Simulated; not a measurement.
# Ge_Al in AlN (P6_3mc), charge +1

How does the lattice of AlN (P6_3mc) respond to Ge_Al at charge +1, and which states lie at the filling edge? The model is a cell of 72 host atoms with 1 Al taken out and 1 Ge put in.

Main program and level: unnamed code; plane-wave PAW DFT, r2SCAN; relaxation and single points of a defect supercell at fixed charge in a uniform background.

### 1. The starting structure

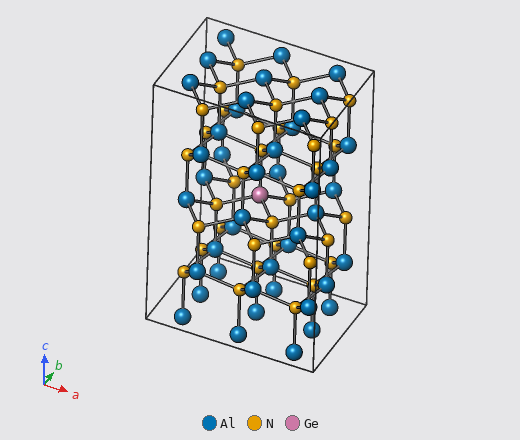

The cell as given, slightly off an axis (aluminium blue, nitrogen orange, germanium pink). Some periodic images of atoms are drawn too.

The cell holds 72 atoms: 35 Al, 36 N and 1 Ge. Cell: a = 9.320 Å, b = 9.320 Å, c = 9.956 Å, α = 90.0°, β = 90.0°, γ = 120.0°. It derives from AlN (space group P6_3mc). Nearest the centre at fractional (0.444, 0.556, 0.500): Ge34 at 0.00 Å, N11 at 1.89 Å, N43 at 1.89 Å, N35 at 1.89 Å, N40 at 1.90 Å, Al9 at 3.07 Å, Al13 at 3.07 Å, Al41 at 3.07 Å. The cell carries charge +1.

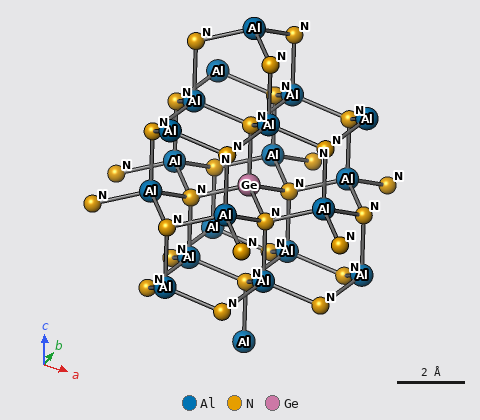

The atoms within 5 Å of the centre.

As a file:

```xyz
72
Lattice="9.3196 0.0000 0.0000 -4.6598 8.0710 0.0000 0.0000 0.0000 9.9565" Properties=species:S:1:pos:R:3 pbc="T T T"
Al    1.5533    0.8968    2.4852
Al    0.0000    1.7936    4.9743
N     1.5533    0.8968    4.3848
N     0.0000    1.7936    1.8957
Al    1.5533    0.8968    7.4634
Al    0.0000    1.7936    9.9525
N     1.5533    0.8968    9.3631
N     0.0000    1.7936    6.8739
Al    0.0000    3.5871    2.4852
Al   -1.5533    4.4839    4.9743
N     0.0000    3.5871    4.3848
N    -1.5533    4.4839    1.8957
Al    0.0000    3.5871    7.4634
Al   -1.5533    4.4839    9.9525
N     0.0000    3.5871    9.3631
N    -1.5533    4.4839    6.8739
Al   -1.5533    6.2774    2.4852
Al   -3.1065    7.1742    4.9743
N    -1.5533    6.2774    4.3848
N    -3.1065    7.1742    1.8957
Al   -1.5533    6.2774    7.4634
Al   -3.1065    7.1742    9.9525
N    -1.5533    6.2774    9.3631
N    -3.1065    7.1742    6.8739
Al    4.6598    0.8968    2.4852
Al    3.1065    1.7936    4.9743
N     4.6598    0.8968    4.3848
N     3.1065    1.7936    1.8957
Al    4.6598    0.8968    7.4634
Al    3.1065    1.7936    9.9525
N     4.6598    0.8968    9.3631
N     3.1065    1.7936    6.8739
Al    3.1065    3.5871    2.4852
Ge    1.5533    4.4839    4.9743
N     3.1065    3.5871    4.3848
N     1.5533    4.4839    1.8957
Al    3.1065    3.5871    7.4634
Al    1.5533    4.4839    9.9525
N     3.1065    3.5871    9.3631
N     1.5533    4.4839    6.8739
Al    1.5533    6.2774    2.4852
Al    0.0000    7.1742    4.9743
N     1.5533    6.2774    4.3848
N     0.0000    7.1742    1.8957
Al    1.5533    6.2774    7.4634
Al    0.0000    7.1742    9.9525
N     1.5533    6.2774    9.3631
N     0.0000    7.1742    6.8739
Al    7.7663    0.8968    2.4852
Al    6.2130    1.7936    4.9743
N     7.7663    0.8968    4.3848
N     6.2130    1.7936    1.8957
Al    7.7663    0.8968    7.4634
Al    6.2130    1.7936    9.9525
N     7.7663    0.8968    9.3631
N     6.2130    1.7936    6.8739
Al    6.2130    3.5871    2.4852
Al    4.6598    4.4839    4.9743
N     6.2130    3.5871    4.3848
N     4.6598    4.4839    1.8957
Al    6.2130    3.5871    7.4634
Al    4.6598    4.4839    9.9525
N     6.2130    3.5871    9.3631
N     4.6598    4.4839    6.8739
Al    4.6598    6.2774    2.4852
Al    3.1065    7.1742    4.9743
N     4.6598    6.2774    4.3848
N     3.1065    7.1742    1.8957
Al    4.6598    6.2774    7.4634
Al    3.1065    7.1742    9.9525
N     4.6598    6.2774    9.3631
N     3.1065    7.1742    6.8739
```

Known beforehand: the electronic dielectric constant, (4.49, 4.49, 4.72), and the static one, (8.15, 8.15, 9.65), computed on the host (DFPT, PBEsol, on the r2SCAN cell), and a cell off the functional's own equilibrium shifts the ionic part.

The cell's shortest repeat is 9.3 Å.

### 2. Relaxing the atoms, r2SCAN

Each atom starts 0.05 Å or so off its site in a random direction: a symmetric start keeps its symmetry, and would miss off-centre moves and Jahn–Teller distortions. Forces are taken at one point at (¼, ¼, ¼). The cell holds 1 electron fewer than the neutral one, with a uniform background that keeps it neutral on the whole.

qp1.relax/input.yaml reads:

```yaml
crystal:
  lattice:
    - [3.10652185, 3.0e-08, 0.0]
    - [-1.55326095, 2.69032682, 0.0]
    - [0.0, 0.0, 4.97823886]
  atoms:
    - { symbol: Al, position: [0.66666667, 0.33333333, 0.49920333] }
    - { symbol: Al, position: [0.33333333, 0.66666667, 0.99920333] }
    - { symbol: "N", position: [0.66666667, 0.33333333, 0.88079667] }
    - { symbol: "N", position: [0.33333333, 0.66666667, 0.38079667] }
  supercell: [3, 3, 2]
  defects: [{ substitution: { at: 33, symbol: Ge } }]
total_charge: 1
basis:
  ecutwfc: 500
  xc_grid: 2
hamiltonian:
  xc: r2scan
  pseudopotentials: { kind: paw, paw: { folder: soft_1 } }
kpoints:
  mp_grid: { grid: [1, 1, 1], shift: [0.25, 0.25, 0.25] }
scf:
  occupations: { method: fixed }
  max_iter: 60
output:
  forces: true
  charged_corrections: { epsilon: [4.49, 4.49, 4.72], static_epsilon: [8.15, 8.15, 9.65] }
relax:
  f_tol: 0.02
  max_steps: 80
  random_displacement: { amplitude: 0.05, seed: 6135 }
checkpoint:
  write: "../qp1.relax.run"
  compress: false
  write_wavefunctions: true
  write_every: 100000
```

The run is started by

```console
$ dft run input.yaml --threads 4 --pin off --max-ram 7536MiB --backend cpu --events-out ev --progress --plain --runs-dir out
```

Numbers of over 12 decimals in the logs are rounded to 6 here.

What it wrote:

```text
[... repeated set-up lines and file paths are left out, and long positions are rounded to six places ...]
Engine: dft, aarch64-unknown-linux-gnu
Pseudopotentials: kind: paw
Pseudopotential: Al, paw, valence charge 3, recommended cutoff 500 eV (meta_gga), soft_1/Al.paw
Pseudopotential: N, paw, valence charge 5, recommended cutoff 500 eV (meta_gga), soft_1/N.paw
Pseudopotential: Ge, paw, valence charge 14, recommended cutoff 500 eV (meta_gga), soft_1/Ge.paw
Functional definition: r2SCAN
  parameter k0 = 0.174
  parameter k1 = 0.065
  parameter a1 = 4.9479
  exchange = r2scan_x(k0 = k0, k1 = k1, a1 = a1)
  correlation = r2scan_c
Crystal: 72 atoms, lattice volume = 748.907 Å³
Basis set: ecut = 500 eV, 18913 PW (Γ), exchange–correlation on 144×144×150 points (8 copies of the dense FFT grid, shifted against one another)
Bands: 221, of which v1, the nominal top of the filled ones, is band 149 counted from 1 (148 counted from 0)
Symmetry: 1 space group operations
k-points: 1
Non-local potential: Al, projectors of the file, l = 0: 2, l = 1: 2, l = 2: 1
Non-local potential: N, projectors of the file, l = 0: 2, l = 1: 2, l = 2: 1
Non-local potential: Ge, projectors of the file, l = 0: 2, l = 1: 2, l = 2: 3, l = 3: 1
PAW form: soft (Blöchl's): semilocal exchange-correlation on the pseudo side does not see the compensation charge
PAW frozen core: Al, regenerated for the run's functional (the file was generated under x = pbe(κ = 0.804, μ = 0.219515), c = pbe(β = 0.066725))
PAW frozen core: N, regenerated for the run's functional (the file was generated under x = pbe(κ = 0.804, μ = 0.219515), c = pbe(β = 0.066725))
PAW frozen core: Ge, regenerated for the run's functional (the file was generated under x = pbe(κ = 0.804, μ = 0.219515), c = pbe(β = 0.066725))
PAW one-centre angular grid: Al, 302 points (default); XC on 160 Gauss nodes
PAW one-centre angular grid: N, 302 points (default); XC on 160 Gauss nodes
PAW one-centre angular grid: Ge, 590 points (default); XC on 160 Gauss nodes
Initial density: superposition of atomic densities (chi_scale 0.1, normalization cell, long waves kept (reshape's long-wave potential 0.16 eV rms))
Initial wavefunctions: pseudopotential atomic-orbital guess
Functional: x = r2scan, c = r2scan; τ floored in thin density (d = 2e-4 eV/Å³)
SCF iter   1: F=—  HF=-37232.220217 eV  |F-HF|=—  |Δ(HF+E_count)|=         —  Δρ=1.38e-1  dr2=1.73e2  dr2_τ=1.97e1  ethr=3.10e-3  ⟨swp⟩=5.0  Hψ=755  notcnv=0  defer=67
preconditioner: auto → Resta (q_TF=auto, 2.340 Å⁻¹)  ε∞=3.3  [insulator: Δε(μ)=5.976 eV  Ē_g=15.269 eV  n_scr=162 (ndim 8)  ℏωp=23.0 eV  f_vac=0.000  ε∞_Penn≈3.3]
SCF iter   2: F=—  HF=-37188.906400 eV  |F-HF|=—  |Δ(HF+E_count)|=    4.33e1  Δρ=4.80e-2  dr2=1.15e1  dr2_τ=3.89e0  ethr=3.10e-3  ⟨swp⟩=4.0  Hψ=534  notcnv=0  defer=66
SCF iter   3: F=—  HF=-37192.787405 eV  |F-HF|=—  |Δ(HF+E_count)|=    3.88e0  Δρ=2.44e-2  dr2=2.92e0  dr2_τ=1.54e-1  ethr=3.10e-3  ⟨swp⟩=3.0  Hψ=341  notcnv=0  defer=68
SCF iter   4: F=—  HF=-37193.081296 eV  |F-HF|=—  |Δ(HF+E_count)|=   2.94e-1  Δρ=2.62e-3  dr2=4.28e-2  dr2_τ=4.80e-3  ethr=9.80e-4  ⟨swp⟩=3.0  Hψ=308  notcnv=0  defer=68
SCF iter   5: F=—  HF=-37193.073062 eV  |F-HF|=—  |Δ(HF+E_count)|=   8.23e-3  Δρ=8.61e-4  dr2=4.00e-3  dr2_τ=4.49e-4  ethr=1.44e-5  ⟨swp⟩=3.0  Hψ=382  notcnv=0  defer=70
SCF iter   6: F=—  HF=-37193.071625 eV  |F-HF|=—  |Δ(HF+E_count)|=   1.44e-3  Δρ=2.41e-4  dr2=5.28e-4  dr2_τ=3.28e-5  ethr=1.34e-6  ⟨swp⟩=3.0  Hψ=307  notcnv=0  defer=70
SCF iter   7: F=—  HF=-37193.071623 eV  |F-HF|=—  |Δ(HF+E_count)|=   1.94e-6  Δρ=7.53e-5  dr2=3.67e-5  dr2_τ=6.44e-6  ethr=1.77e-7  ⟨swp⟩=2.0  Hψ=304  notcnv=0  defer=70
SCF iter   8: F=-37193.071618 eV  HF=-37193.071619 eV  |F-HF|=9.94e-7  |Δ(HF+E_count)|=   4.32e-6  Δρ=2.40e-5  dr2=4.09e-6  dr2_τ=2.98e-7  ethr=3.36e-9  ⟨swp⟩=4.0  Hψ=626  notcnv=0
SCF 1 converged in 8 iterations: F = -37193.071618 eV  dr2 = 4.09e-6
  greatest PAW one-centre occupation: 0.998 electrons in one spin orbital (limit 2), on the Ge atom at site 33 (counted from 0), in its partial waves of l = 2
relax step   1: F+E_penalty+E_count = -37193.07161784 eV  Δ(F+E_penalty+E_count) = +0.000e0 eV  max|allowed force component| = 2.430e0 eV/Å  Δτ_max = 0.0000 Å  (8 SCF iters, dr2 threshold 1.00e-5 eV, accepted)
[... the SCF cycles and remarks between the steps are left out from here to the last step ...]
relax step   2: F+E_penalty+E_count = -37194.73618145 eV  Δ(F+E_penalty+E_count) = -1.665e0 eV  max|allowed force component| = 1.208e0 eV/Å  Δτ_max = 0.0537 Å  (6 SCF iters, dr2 threshold 1.00e-4 eV, accepted)
relax step   3: F+E_penalty+E_count = -37195.44874720 eV  Δ(F+E_penalty+E_count) = -7.126e-1 eV  max|allowed force component| = 1.521e-1 eV/Å  Δτ_max = 0.0506 Å  (6 SCF iters, dr2 threshold 9.12e-5 eV, accepted)
relax step   4: F+E_penalty+E_count = -37195.45134020 eV  Δ(F+E_penalty+E_count) = -2.593e-3 eV  max|allowed force component| = 4.679e-2 eV/Å  Δτ_max = 0.0045 Å  (5 SCF iters, dr2 threshold 1.45e-6 eV, accepted)
SCF iter   1: F=—  HF=-37195.452033 eV  |F-HF|=—  |Δ(HF+E_count)|=         —  Δρ=1.07e-4  dr2=7.14e-5  dr2_τ=1.70e-4  ethr=2.78e-7  ⟨swp⟩=4.0  Hψ=431  notcnv=0  defer=70
SCF iter   2: F=—  HF=-37195.451513 eV  |F-HF|=—  |Δ(HF+E_count)|=   5.20e-4  Δρ=5.33e-5  dr2=1.80e-5  dr2_τ=3.95e-7  ethr=2.40e-8  ⟨swp⟩=2.0  Hψ=273  notcnv=0  defer=63
SCF iter   3: F=—  HF=-37195.451510 eV  |F-HF|=—  |Δ(HF+E_count)|=   3.29e-6  Δρ=1.28e-5  dr2=9.99e-7  dr2_τ=2.03e-7  ethr=6.03e-9  ⟨swp⟩=2.0  Hψ=307  notcnv=0  defer=63
SCF iter   4: F=—  HF=-37195.451510 eV  |F-HF|=—  |Δ(HF+E_count)|=   5.58e-8  Δρ=4.97e-6  dr2=1.28e-7  dr2_τ=1.26e-8  ethr=3.35e-10  ⟨swp⟩=2.0  Hψ=307  notcnv=0  defer=63
SCF iter   5: F=-37195.451510 eV  HF=-37195.451510 eV  |F-HF|=6.46e-9  |Δ(HF+E_count)|=   3.54e-8  Δρ=1.51e-6  dr2=1.71e-8  dr2_τ=1.88e-9  ethr=3.36e-11  ⟨swp⟩=4.0  Hψ=524  notcnv=0
SCF 5 converged in 5 iterations: F = -37195.451510 eV  dr2 = 1.71e-8
relax step   5: F+E_penalty+E_count = -37195.45151018 eV  Δ(F+E_penalty+E_count) = -1.700e-4 eV  max|allowed force component| = 1.394e-2 eV/Å  Δτ_max = 0.0013 Å  (5 SCF iters, accepted)
NSCF: frozen V_eff on 1 k-points
the band table was solved once a step of the walk had ended and its energy, with any forces and stress, was formed, with the checks that follow a solve (1213 applications of the Hamiltonian). They found nothing against the state; [...]
iter 1 solved again at ethr=5.71e-12 eV; its pass at ethr=3.10e-3 eV (dr2=1.70e-8 eV) is discarded
SCF iter   1: F=—  HF=-37195.451510 eV  |F-HF|=—  |Δ(HF+E_count)|=         —  Δρ=1.51e-6  dr2=1.71e-8  dr2_τ=1.87e-9  ethr=5.71e-12  ⟨swp⟩=1.0  Hψ=617  notcnv=0
SCF iter   2: F=-37195.451510 eV  HF=-37195.451510 eV  |F-HF|=7.86e-10  |Δ(HF+E_count)|=   1.35e-9  Δρ=7.17e-7  dr2=3.79e-9  dr2_τ=3.19e-10  ethr=5.71e-12  ⟨swp⟩=3.0  Hψ=515  notcnv=0
SCF 6 converged in 2 iterations: F = -37195.451510 eV  dr2 = 3.79e-9
NSCF: frozen V_eff on 1 k-points
the band table was solved once a step of the walk had ended and its energy, with any forces and stress, was formed, with the checks that follow a solve (793 applications of the Hamiltonian). They found nothing against the state; [...]
SCF converged after 2 iterations
Free energy (F): -37195.451510 eV
Harris-Foulkes:  -37195.451510 eV  (|F-HF|=7.86e-10)
Internal energy: -37195.451510 eV  (E = F + TS)
E sigma→0 (E₀):  -37195.451510 eV
Fermi energy:    6.804259 eV
--- Per-component energies (eV) ---
  E_band       = 258.752440
  E_kinetic    = 5730.301350
  E_local      = -10581.929935  (includes V_loc(G=0)·N_el)
  E_nonlocal   = 1782.745446
  E_hartree    = 4279.751523
  E_xc         = -3486.377886
  E_vxc        = -4265.449787  (∫ρ·V_xc dr)
  E_paw        = -23335.238063  (= ΣΔE_a)
  E_vpaw       = -1194.205915  (= ΣTr[D̂ρ^β])
  E_aug_tail   = 0.000482  (compensation charges beyond the density's cutoff)
  E_vtau       = 227.787580  (kinetic-family band-sum trace: ∫τ·v_τ [+ j·A + Jᵃ·Aᵃ] dr)
  E_ewald      = -11580.450550
  E_core_change = -4.253877  (= ΣΔE_core)
  E_smearing   = -0.000000  (= −TS)
  E_closure    = -0.000000  (closes the sum)
  E_deformation_potential = 17.335873  (in the stress; not in F)
  Σ components = -37195.451510   (vs F -37195.451510, Δ=0.00e0)
--- Forces (eV/Å), atoms counted from 1 ---
  atom   1  Al     0.00135162     0.00024042    -0.00078041
  atom   2  Al     0.00180849     0.00101192    -0.00087225
  [... 6 atoms left out ...]
  atom   9  Al    -0.00085263     0.00138756     0.00359703
  [... 1 atom left out ...]
  atom  11  N     -0.00547969    -0.00223275    -0.00412098
  [... 1 atom left out ...]
  atom  13  Al    -0.00229968    -0.00191978     0.00007054
  [... 19 atoms left out ...]
  atom  33  Al    -0.00007742    -0.00023458     0.00306644
  atom  34  Ge     0.00350751     0.00007001     0.01351318
  atom  35  N      0.00053651    -0.00230004    -0.00435267
  [... 4 atoms left out ...]
  atom  40  N      0.00024122     0.00082121    -0.00999111
  atom  41  Al     0.00060125     0.00004620     0.00385775
  [... 1 atom left out ...]
  atom  43  N     -0.00187001     0.00397899    -0.00482975
  [... 1 atom left out ...]
  atom  45  Al    -0.00078168     0.00284692     0.00086467
  [... 27 atoms left out ...]
  max |Σ_I F_I| component: 3.22e-2 eV/Å
--- Charged-cell corrections in eV (Makov–Payne, q = +1.000 e, ε = [8.150, 8.150, 9.650]) ---
  F (periodic)     = -37195.451510  (uncorrected; the corrections below are reported, never added to it)
  E_corr1          = +0.262777  (monopole, q²α_M/2ε̄L, of the cell on which ε is isotropic)
  F Makov-Payne    = -37195.188733  (F + E_corr1; no measured alignment; for a localised charge, not one spread in a band: unchecked)
  no potential alignment in this run, which stands beside a crystal: run the host's input off dft write-host-input, and read the two finished runs by dft place-levels (neither reads a slab, a wire or a sheet, whose cell leaves a vacuum)
--- Band table (eV) ---
  k-point 0: bands = ["-17.3678", "-17.3614", "-17.3601", "-17.2435", [... 213 left out ...] "17.8575", "17.8718", "17.9024", "17.9284"]
--- Relaxed structure (5 steps of the walk, 5 accepted, 0 SCFs on fresh bases) ---
  F+E_penalty+E_count = -37195.45151018 eV   max|allowed force component| = 1.394e-2 eV/Å
  atoms:
    - { symbol: Al, position: [0.222116, 0.110600, 0.248809] }
    - { symbol: Al, position: [0.109775, 0.218876, 0.500155] }
    [... 6 atoms left out ...]
    - { symbol: Al, position: [0.221989, 0.444040, 0.245740] }
    [... 1 atom left out ...]
    - { symbol: N, position: [0.224192, 0.445332, 0.439950] }
    [... 1 atom left out ...]
    - { symbol: Al, position: [0.218872, 0.442511, 0.750841] }
    [... 19 atoms left out ...]
    - { symbol: Al, position: [0.555730, 0.444179, 0.245800] }
    - { symbol: Ge, position: [0.444363, 0.555526, 0.499817] }
    - { symbol: N, position: [0.554280, 0.445649, 0.439952] }
    [... 4 atoms left out ...]
    - { symbol: N, position: [0.444641, 0.555235, 0.688623] }
    - { symbol: Al, position: [0.555859, 0.777920, 0.245739] }
    [... 1 atom left out ...]
    - { symbol: N, position: [0.554570, 0.775708, 0.439951] }
    [... 1 atom left out ...]
    - { symbol: Al, position: [0.557383, 0.781022, 0.750830] }
    [... 27 atoms left out ...]
```

The job ended after 74 s (4 threads of Arm Neoverse V1, shared host; peak memory 1.7 GiB; 4.7 min of CPU time).

Relaxation path:

```tsv
step	energy less that of the first step (eV)	largest force component (eV/Å)
1	0.0000	2.4303
2	-1.6646	1.2080
3	-2.3771	0.1521
4	-2.3797	0.0468
5	-2.3799	0.0139
```

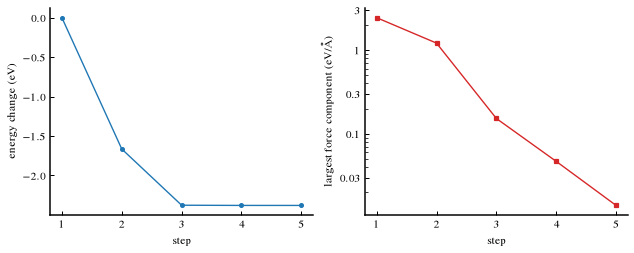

Energy and largest force along the relaxation.

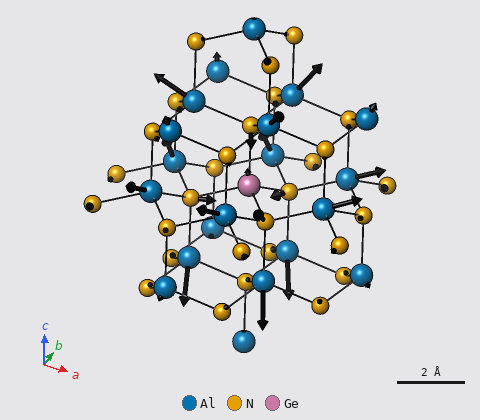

Displacements in the relaxation from the typed sites near the centre, exaggerated, the mean shift taken out; the longest in the cell stands for 0.03 Å.

The atoms that moved most (Å, from the sites as typed, ahead of the random displacement, the mean shift of all atoms taken out):

```tsv
atom	dx	dy	dz	length
Al41	0.001	0.002	-0.035	0.035
Al9	-0.002	-0.002	-0.035	0.035
Al33	0.002	-0.001	-0.034	0.034
Al13	-0.024	-0.014	0.016	0.032
Al45	0.001	0.027	0.016	0.032
Al37	0.024	-0.014	0.016	0.031
Al2	0.002	-0.026	0.009	0.027
Al66	0.023	0.011	0.009	0.027
```

The largest force component ends at 0.0139 eV/Å, within the tolerance of 0.02 eV/Å. The energy fell by 2.38 eV, counted from the randomly displaced start.

Neighbours of Ge34 at the end:

```tsv
atom	distance (Å)
N35	1.871
N11	1.874
N43	1.874
N40	1.880
N36	3.083
Al45	3.092
Al13	3.092
Al37	3.093
Al9	3.102
Al41	3.102
Al33	3.103
Al10	3.126
Al42	3.126
Al2	3.128
Al66	3.128
Al26	3.128
```

(Continued in part 2 of 2.)

[Logs are printed without paths, hosts, clocks, repeated set-up lines and the standing remarks that a program may print on its own settings, such as how far it seeks lower states.]

[Hosts, paths, dates, database ids (printed as entryN), source tags and the programs' standing remarks are cut or masked in the printed files.]

[A defect's name tells the site on which it was built; relaxed atoms can leave that site.]

[For some hosts the program warned that the k-mesh of the response run may be too coarse for force constants and the static dielectric constant; such warnings are not shown here.]
